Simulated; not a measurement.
# Relaxation around O on the F site in VO₂F

O on the F site in VO₂F, a crystal with space group Cc: neutral, in a supercell of 64 atoms whose total spin moment was set to 1 μB. The atoms were relaxed with PBEsol.

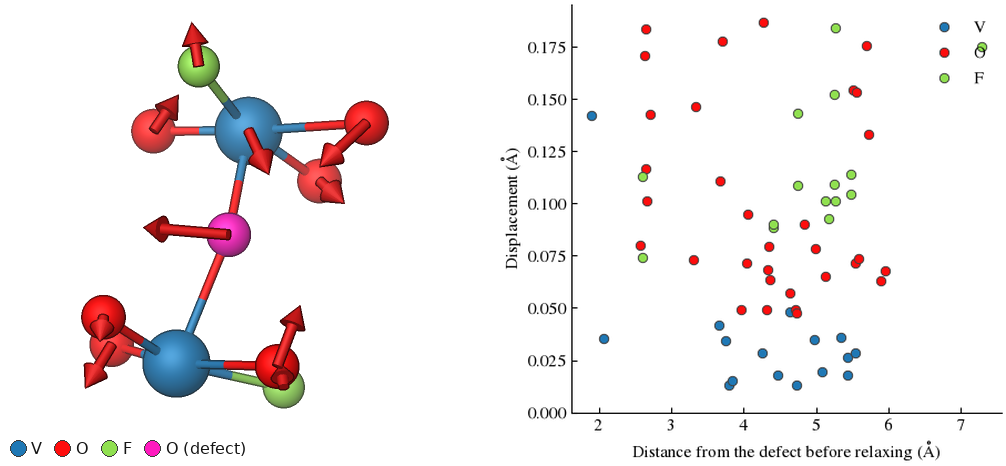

Left: the surroundings of the defect before relaxing, with arrows 6 times as long as the displacements. Right: how far each other atom moves.

The nearest neighbours of the O atom are two V. Their distance from it shrinks from 1.98 to 1.87 Å on average. O itself leaves the site's centre by 0.25 Å. The largest displacement of another atom is 0.19 Å; beyond 5.1 Å, half the shortest distance between a defect and its periodic image, no atom moves by more than 0.19 Å.

Cost of the run (relaxation of atoms, PBEsol, spin-polarised, V16O33F15, 64 atoms, k-mesh 1×1×1, cutoff 420 eV): 9.7 min of wall time on 4 threads of Arm Neoverse V1, shared host.
